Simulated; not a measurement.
Single-point calculation of Mg$_{6}$O$_{6}$F (charge −1)

Mg$_{6}$O$_{6}$F (defect cell, 13 atoms in the cell, total charge −1), computed with DFT PBEsol, scalar-relativistic, plane waves, PAW, PAW set soft_1, no spin polarisation.

The structure derives from a Materials Project entry. Figures and captions count atoms from 1; the log counts them from 0 in places.

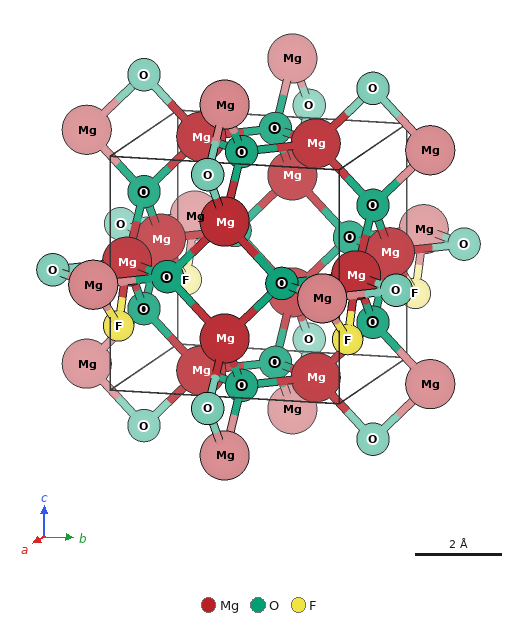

Figure 1. The structure as given in the input (ball-and-stick view of the cell of the calculation, seen slightly off an axis; neighbours outside the cell are drawn fainter).

## Input file
```yaml
crystal:
  lattice:
    - [5.5908553031, 0.0, 0.0]
    - [0.0, 5.5908553031, 0.0]
    - [0.0, 0.0, 5.5908553031]
  atoms:
    - { symbol: Mg, position: [0.25, 0.0, 0.5] }
    - { symbol: Mg, position: [0.0, 0.5, 0.25] }
    - { symbol: Mg, position: [0.5, 0.75, 0.0] }
    - { symbol: Mg, position: [0.75, 0.0, 0.5] }
    - { symbol: Mg, position: [0.0, 0.5, 0.75] }
    - { symbol: Mg, position: [0.5, 0.25, 0.0] }
    - { symbol: O, position: [0.25, 0.5, 0.0] }
    - { symbol: O, position: [0.5, 0.0, 0.25] }
    - { symbol: O, position: [0.0, 0.75, 0.5] }
    - { symbol: O, position: [0.75, 0.5, 0.0] }
    - { symbol: O, position: [0.5, 0.0, 0.75] }
    - { symbol: O, position: [0.0, 0.25, 0.5] }
    - { symbol: F, position: [0.8750255931, 0.0, 0.25] }
total_charge: -1
basis:
  ecutwfc: 420
kpoints:
  mp_grid: { grid: [4, 4, 4] }
hamiltonian:
  xc: pbesol
  pseudopotentials: { kind: paw, paw: { folder: soft_1 } }
scf:
  occupations: { method: gaussian, width: 0.05 }
output:
  forces: true
  stress: true
  eigenvalues: true
  write_density: true
  write_potential: true
  elf: true
  volumetric_format: npy
```

Launch command:
```bash
dft run input.yaml --threads 4 --pin off --max-ram 8192MiB --backend cpu --events-out ev --progress --plain --runs-dir out
```

## Log
```
Warning: [file] the record states the generating functional pbe (its physics header spells it `PBE`), which answers neither for hamiltonian.xc's functional nor for the pbesol family's — results may be inconsistent (PPs are generated against a specific XC)
Warning: [file] the record states the generating functional pbe (its physics header spells it `PBE`), which answers neither for hamiltonian.xc's functional nor for the pbesol family's — results may be inconsistent (PPs are generated against a specific XC)
Warning: [file] the record states the generating functional pbe (its physics header spells it `PBE`), which answers neither for hamiltonian.xc's functional nor for the pbesol family's — results may be inconsistent (PPs are generated against a specific XC)
Engine: dft, x86_64-unknown-linux-gnu
Pseudopotentials: kind: paw
Pseudopotential: Mg, paw, valence charge 10, recommended cutoff 420 eV (normal), [file]
Pseudopotential: O, paw, valence charge 6, recommended cutoff 420 eV (normal), [file]
Pseudopotential: F, paw, valence charge 7, recommended cutoff 420 eV (normal), [file]
Functional definition: PBEsol
  exchange = pbesol_x
  correlation = pbesol_c
Crystal: 13 atoms, lattice volume = 174.757 Å³
Basis set: ecut = 420 eV, 3407 PW (Γ), exchange–correlation on 80×80×80 points (8 copies of the dense FFT grid, shifted against one another)
Bands: 65, of which v1, the nominal top of the filled ones, is band 52 counted from 1 (51 counted from 0)
Symmetry: 2 space group operations
Space group: Pm (ITA 6), of the structure as read, at distance tolerance 5.6e-5 Å
k-points: 30 of 64 (time reversal used)
Non-local potential: Mg, projectors of the file, l = 0: 3, l = 1: 2, l = 2: 1
Non-local potential: O, projectors of the file, l = 0: 2, l = 1: 2, l = 2: 1
Non-local potential: F, projectors of the file, l = 0: 2, l = 1: 2, l = 2: 1
PAW form: soft (Blöchl's): semilocal exchange-correlation on the pseudo side does not see the compensation charge
PAW frozen core: Mg, regenerated for the run's functional, and the local potential with it (the file was generated under x = pbe(κ = 0.804, μ = 0.2195149727645171), c = pbe(β = 0.06672455060314922))
PAW frozen core: O, regenerated for the run's functional, and the local potential with it (the file was generated under x = pbe(κ = 0.804, μ = 0.2195149727645171), c = pbe(β = 0.06672455060314922))
PAW frozen core: F, regenerated for the run's functional, and the local potential with it (the file was generated under x = pbe(κ = 0.804, μ = 0.2195149727645171), c = pbe(β = 0.06672455060314922))
PAW one-centre angular grid: Mg, 110 points (default); XC on 64 Gauss nodes
PAW one-centre angular grid: O, 110 points (default); XC on 64 Gauss nodes
PAW one-centre angular grid: F, 110 points (default); XC on 64 Gauss nodes
Initial density: superposition of atomic densities (chi_scale 0.1, normalization cell, long waves kept (reshape's long-wave potential 0.31 eV rms))
Initial wavefunctions: pseudopotential atomic-orbital guess
Functional: x = pbesol(κ = 0.804, μ = 0.12345679012345678), c = pbesol(β = 0.046)
SCF iter   1: F=—  HF=-15651.520290 eV  |F-HF|=—  |Δ(HF+E_count)|=         —  Δρ=1.87e-1  dr2=7.32e1  ethr=3.10e-3  ⟨swp⟩=6.3  Hψ=8359  notcnv=0  defer=23
preconditioner: auto → LDOS  [metal: Δε(μ)=0.012 eV  Ē_g=10.534 eV  σ=0.050 eV  W_gap=0.13  n_scr=32 (ndim 8)  ℏωp=18.6 eV  f_vac=0.058  D(μ)=2.95/eV (n_scr^D=18)  β→1.0]
SCF iter   2: F=—  HF=-15644.354953 eV  |F-HF|=—  |Δ(HF+E_count)|=    7.17e0  Δρ=8.13e-2  dr2=4.83e0  ethr=3.10e-3  ⟨swp⟩=4.0  Hψ=4446  notcnv=0  defer=194
preconditioner: auto → Resta (q_TF=auto, 2.502 Å⁻¹)  ε∞=3.2  [insulator: Δε(μ)=1.022 eV  Ē_g=14.087 eV  σ=0.050 eV  W_gap=1.00  n_scr=32 (ndim 8)  ℏωp=21.0 eV  f_vac=0.124  D(μ)=0.00/eV (n_scr^D=0)  ε∞_Penn≈3.2  β→0.5]
SCF iter   3: F=—  HF=-15644.388832 eV  |F-HF|=—  |Δ(HF+E_count)|=   3.39e-2  Δρ=3.96e-2  dr2=1.35e0  ethr=3.10e-3  ⟨swp⟩=2.1  Hψ=3271  notcnv=0  defer=212
SCF iter   4: F=—  HF=-15644.331206 eV  |F-HF|=—  |Δ(HF+E_count)|=   5.76e-2  Δρ=1.34e-2  dr2=3.24e-1  ethr=1.30e-3  ⟨swp⟩=2.0  Hψ=3267  notcnv=0  defer=213
SCF iter   5: F=—  HF=-15644.301615 eV  |F-HF|=—  |Δ(HF+E_count)|=   2.96e-2  Δρ=4.03e-3  dr2=3.98e-2  ethr=3.11e-4  ⟨swp⟩=2.0  Hψ=2754  notcnv=0  defer=213
SCF iter   6: F=—  HF=-15644.303913 eV  |F-HF|=—  |Δ(HF+E_count)|=   2.30e-3  Δρ=3.20e-3  dr2=1.50e-2  ethr=3.83e-5  ⟨swp⟩=2.0  Hψ=3239  notcnv=0  defer=212
SCF iter   7: F=—  HF=-15644.303333 eV  |F-HF|=—  |Δ(HF+E_count)|=   5.79e-4  Δρ=1.26e-3  dr2=2.65e-3  ethr=1.45e-5  ⟨swp⟩=2.0  Hψ=2724  notcnv=0  defer=212
SCF iter   8: F=—  HF=-15644.303775 eV  |F-HF|=—  |Δ(HF+E_count)|=   4.41e-4  Δρ=4.38e-4  dr2=4.12e-4  ethr=2.55e-6  ⟨swp⟩=2.0  Hψ=2515  notcnv=0  defer=212
SCF iter   9: F=—  HF=-15644.304168 eV  |F-HF|=—  |Δ(HF+E_count)|=   3.93e-4  Δρ=3.13e-4  dr2=1.40e-4  ethr=3.96e-7  ⟨swp⟩=2.0  Hψ=2594  notcnv=0  defer=212
SCF iter  10: F=—  HF=-15644.304173 eV  |F-HF|=—  |Δ(HF+E_count)|=   4.79e-6  Δρ=5.83e-5  dr2=5.29e-6  ethr=1.35e-7  ⟨swp⟩=2.0  Hψ=2537  notcnv=0  defer=212
SCF iter  11: F=—  HF=-15644.303870 eV  |F-HF|=—  |Δ(HF+E_count)|=   3.03e-4  Δρ=1.87e-5  dr2=4.71e-7  ethr=5.09e-9  ⟨swp⟩=2.0  Hψ=3298  notcnv=0  defer=212
SCF iter  12: F=—  HF=-15644.303871 eV  |F-HF|=—  |Δ(HF+E_count)|=   7.44e-7  Δρ=9.69e-6  dr2=1.40e-7  ethr=9.62e-11  ⟨swp⟩=17.0  Hψ=16717  notcnv=0
SCF iter  13: F=-15644.303871 eV  HF=-15644.303871 eV  |F-HF|=3.22e-8  |Δ(HF+E_count)|=   1.67e-7  Δρ=3.54e-6  dr2=2.51e-8  ethr=9.62e-11  ⟨swp⟩=9.9  Hψ=12625  notcnv=0
SCF 1 converged in 13 iterations: F = -15644.303871 eV  dr2 = 2.51e-8
  greatest PAW one-centre occupation: 1.001 electrons in one spin orbital (limit 2), on the Mg atom at site 3 (counted from 0), in its partial waves of l = 1
```

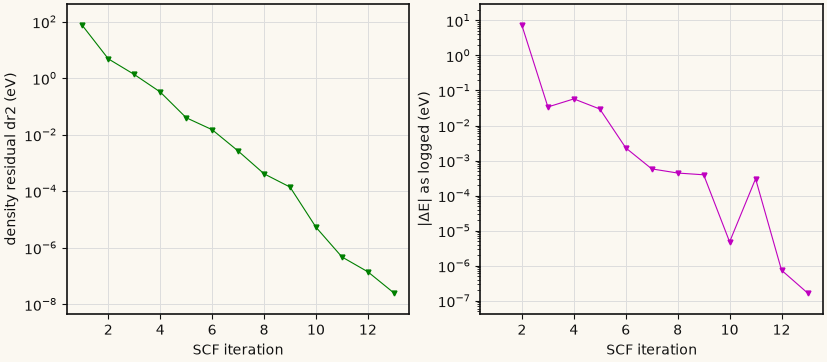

Figure 2. Convergence of the self-consistent field: density residual dr2 and size of the energy change against the SCF iteration. The residual falls at every step.

```
SCF converged after 13 iterations
Free energy (F): -15644.303871 eV
Harris-Foulkes:  -15644.303871 eV  (|F-HF|=3.22e-8)
Internal energy: -15644.303871 eV  (E = F + TS)
E sigma→0 (E₀):  -15644.303871 eV
Fermi energy:    5.624934 eV
--- Per-component energies (eV) ---
  E_band       = -2179.762758
  E_kinetic    = 1664.747212
  E_local      = -14311.965971  (includes V_loc(G=0)·N_el)
  E_nonlocal   = 1578.745601
  E_hartree    = 5167.611586
  E_xc         = -676.887185
  E_vxc        = -871.937116  (∫ρ·V_xc dr)
  E_paw        = -2874.605071  (= ΣΔE_a)
  E_vpaw       = -574.580501  (= ΣTr[D̂ρ^β])
  E_aug_tail   = 0.004719  (compensation charges beyond the density's cutoff)
  E_ewald      = -6192.562107
  E_core_change = 0.607344  (= ΣΔE_core)
  E_smearing   = -0.000000  (= −TS)
  E_closure    = 0.000000  (closes the sum)
  E_deformation_potential = -12.240017  (in the stress; not in F)
  Σ components = -15644.303871   (vs F -15644.303871, Δ=0.00e0)
--- Forces (eV/Å), atoms counted from 1 ---
  atom   1  Mg    -0.79839868     0.00000000    -0.82101860
  atom   2  Mg    -0.20896341     0.00000000     0.20875728
  atom   3  Mg     0.34845418     0.53311306     0.46238341
  atom   4  Mg    -2.70707978     0.00000000     5.67121492
  atom   5  Mg     0.01718047     0.00000000    -0.21209531
  atom   6  Mg     0.34845418    -0.53311306     0.46238341
  atom   7  O      0.21759822     0.00000000    -0.01610266
  atom   8  O     -4.02747900     0.00000000     0.18489328
  atom   9  O      1.22830731    -2.43059357     2.94569616
  atom  10  O     -0.32621877     0.00000000    -0.23774931
  atom  11  O     -0.12648532     0.00000000     0.02516577
  atom  12  O      1.22830731     2.43059357     2.94569616
  atom  13  F      4.80630660     0.00000000   -11.61921179
  max |Σ_I F_I| component: 1.67e-5 eV/Å
--- Stress (GPa, compression-positive) ---
        6.168180       0.000000      -1.703757
        0.000000       1.447744       0.000000
       -1.703763       0.000000      10.505430
  P = ⅓ Tr σ = 6.0405 GPa (60.405 kbar)
--- Band table (eV; the first three rows and the last of 30) ---
  k-point 0: bands = ["-68.5898", "-68.5827", "-68.4238", "-68.2565", "-68.1561", "-67.3647", "-35.5749", "-35.5613", "-35.5598", "-35.5482", "-35.5455", "-35.4580", "-35.4148", "-35.3771", "-35.3545", "-35.2489", "-35.2170", "-35.1607", "-35.1413", "-35.1212", "-35.0748", "-34.4276", "-34.3500", "-34.2995", "-16.4250", "-12.8621", "-12.4870", "-12.1407", "-11.8774", "-11.5176", "-11.4657", "-0.3120", "-0.2203", "0.1668", "0.4100", "0.6307", "0.8484", "0.9831", "1.5128", "1.8779", "1.8807", "2.1456", "2.1679", "2.4892", "2.5833", "2.8140", "2.9472", "3.3174", "3.3959", "3.4950", "4.6608", "4.8633", "6.2180", "9.4715", "11.0676", "11.2782", "11.3082", "12.4400", "12.4864", "12.7277", "12.9996", "13.3647", "13.4509", "13.4937", "14.4291"]
  k-point 1: bands = ["-68.5898", "-68.5827", "-68.4238", "-68.2566", "-68.1561", "-67.3647", "-35.5749", "-35.5613", "-35.5598", "-35.5482", "-35.5455", "-35.4580", "-35.4147", "-35.3770", "-35.3492", "-35.2490", "-35.2171", "-35.1662", "-35.1413", "-35.1212", "-35.0748", "-34.4276", "-34.3500", "-34.2995", "-16.4230", "-12.8424", "-12.4714", "-12.1405", "-11.8818", "-11.5681", "-11.4653", "-0.2908", "-0.1848", "0.3204", "0.3222", "0.6802", "0.9934", "1.1257", "1.3935", "1.8635", "1.9367", "2.0953", "2.1655", "2.5668", "2.5779", "2.7505", "2.7735", "2.9465", "3.3772", "3.4081", "4.6674", "4.8212", "6.8389", "9.1844", "10.7796", "11.1543", "11.2197", "12.2250", "12.5525", "12.7644", "13.3765", "13.4478", "13.7051", "13.8314", "14.5354"]
  k-point 2: bands = ["-68.5898", "-68.5827", "-68.4237", "-68.2566", "-68.1561", "-67.3647", "-35.5749", "-35.5613", "-35.5598", "-35.5482", "-35.5455", "-35.4580", "-35.4146", "-35.3769", "-35.3434", "-35.2492", "-35.2172", "-35.1720", "-35.1413", "-35.1212", "-35.0748", "-34.4277", "-34.3500", "-34.2995", "-16.4210", "-12.8214", "-12.4562", "-12.1402", "-11.8805", "-11.6251", "-11.4648", "-0.2598", "-0.2170", "0.2526", "0.4217", "1.0754", "1.2208", "1.2772", "1.3137", "1.7870", "1.8371", "2.0473", "2.0840", "2.1238", "2.6129", "2.6428", "2.6713", "2.9455", "3.3043", "3.4204", "4.6735", "4.7990", "7.7448", "8.5141", "10.5419", "11.0411", "11.1387", "12.2704", "12.4770", "12.6576", "13.3890", "13.9957", "14.1787", "14.3350", "14.4417"]
  k-point 29: bands = ["-68.5863", "-68.5862", "-68.4237", "-68.2566", "-68.1561", "-67.3647", "-35.5687", "-35.5645", "-35.5569", "-35.5521", "-35.5037", "-35.5022", "-35.4147", "-35.3768", "-35.3434", "-35.2492", "-35.2170", "-35.1723", "-35.1411", "-35.1211", "-35.0719", "-34.4283", "-34.3500", "-34.3021", "-16.4091", "-12.5485", "-12.4841", "-12.3915", "-11.7973", "-11.7684", "-11.4803", "0.2840", "0.4685", "0.7398", "0.7857", "1.0259", "1.1198", "1.1239", "1.2502", "1.4238", "1.6814", "1.9059", "1.9917", "2.2123", "2.2731", "2.3950", "2.4412", "2.5557", "2.6763", "3.5382", "4.2496", "4.9359", "9.1381", "10.0454", "10.3488", "10.4216", "10.4349", "11.0867", "11.1680", "12.1645", "15.0033", "15.0040", "15.0861", "15.2523", "15.4085"]
```

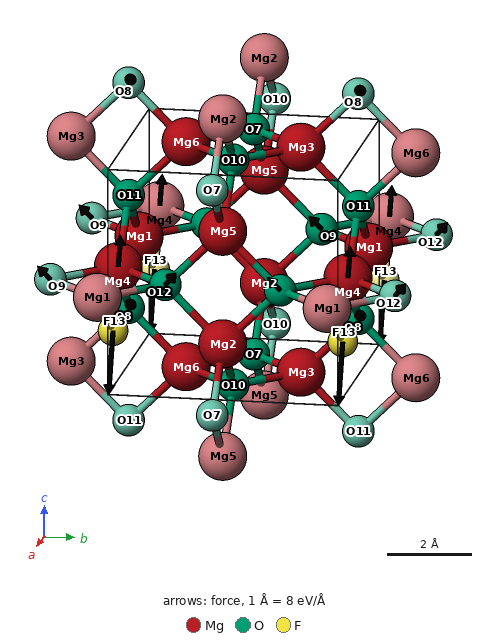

Figure 3. Forces on the atoms as black arrows (ball-and-stick view of the cell of the calculation, seen slightly off an axis; neighbours outside the cell are drawn fainter; atoms are numbered from 1 in the order of the input); the smallest are left out. The largest act on F13 (12.57 eV/Å); Mg4 (6.28 eV/Å); O8 (4.03 eV/Å); O9, O12 (4.01 eV/Å). The geometry is not a stationary point of this energy.

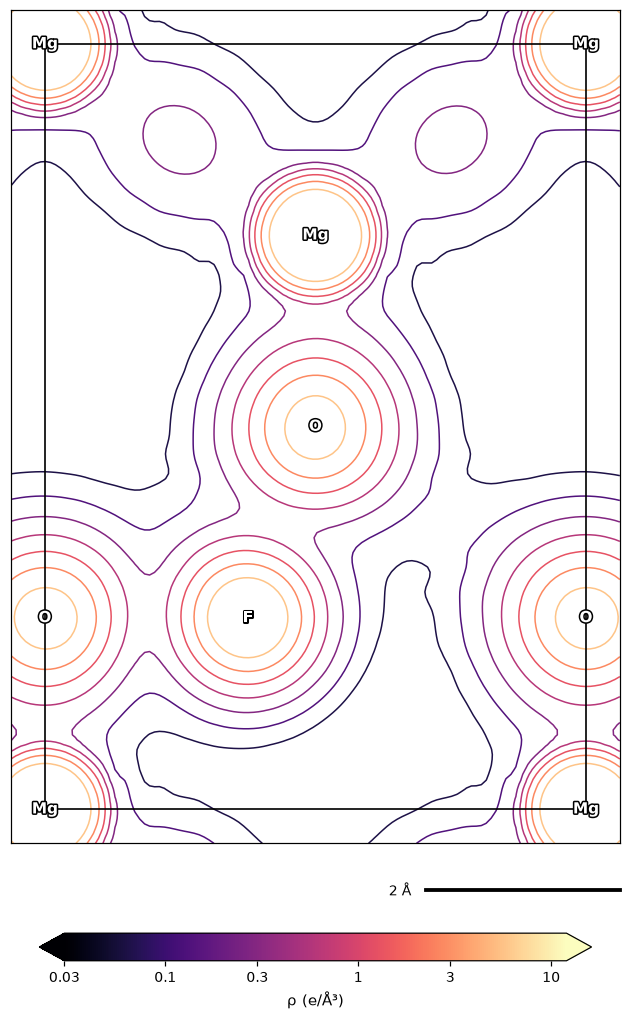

Figure 4. Valence charge density (pseudo) on the (011̄) plane of the calculation cell. Atoms in the plane: Mg, O and F. Mg–O (1.98 Å): the density is about 0.46 e/Å³ at the midpoint. Away from the nuclei the density in this plane falls to 0.01 e/Å³ at its lowest. In a PAW calculation such maps are meaningful between the atoms, not at the nuclei.

## Key numbers

| quantity | value |
| --- | --- |
| outcome | converged |
| electrons treated | 104 |
| free energy | −15644.3039 eV |
| Fermi energy | 5.625 eV |
| gap on the k-point mesh | 1.19 eV |
| pressure | 6.04 GPa |
| largest force (length of the vector) | 12.574 eV/Å |
| hardware | 4 threads of Intel Xeon @ 2.60GHz (Ice Lake), 24 GiB of memory available, shared host |
| wall time | 10 s (CPU time 40 s) |
| peak memory | 0.66 GiB |

Warnings of the run: the PAW datasets were made with another functional.
